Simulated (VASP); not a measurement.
# Band structure of NbCrP by spin

NbCrP, orthorhombic, space group Pnma (No. 62), with a = 6.266 Å, b = 3.522 Å and c = 7.397 Å. An r²SCAN calculation by VASP (4 × 6 × 3 k-points). The cell of 12 atoms carries a moment of 7.60 μB. Zero is the Fermi level, the same for both spins.

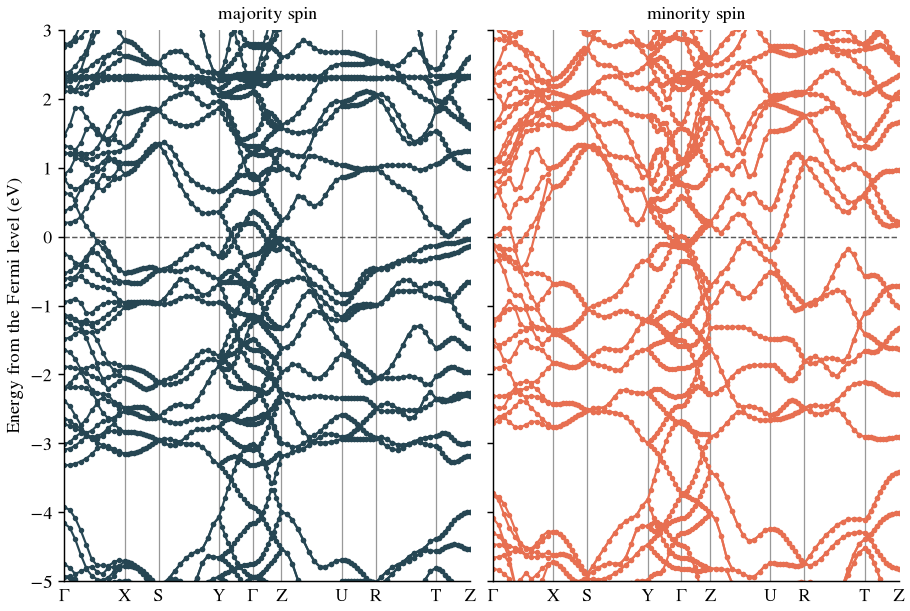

One majority band crosses the Fermi level. Two minority bands cross the Fermi level. The bands are those of this one magnetic state; whether another order of the moments lies lower isn't tested here.

Cost of the run (VASP, SCF and bands, r2SCAN, spin-polarised, NbCrP, 12 atoms, k-mesh 4×6×3, cutoff 400 eV): 17 min of wall time on 8 MPI ranks of AMD EPYC 7R43 (Zen 3), shared host.
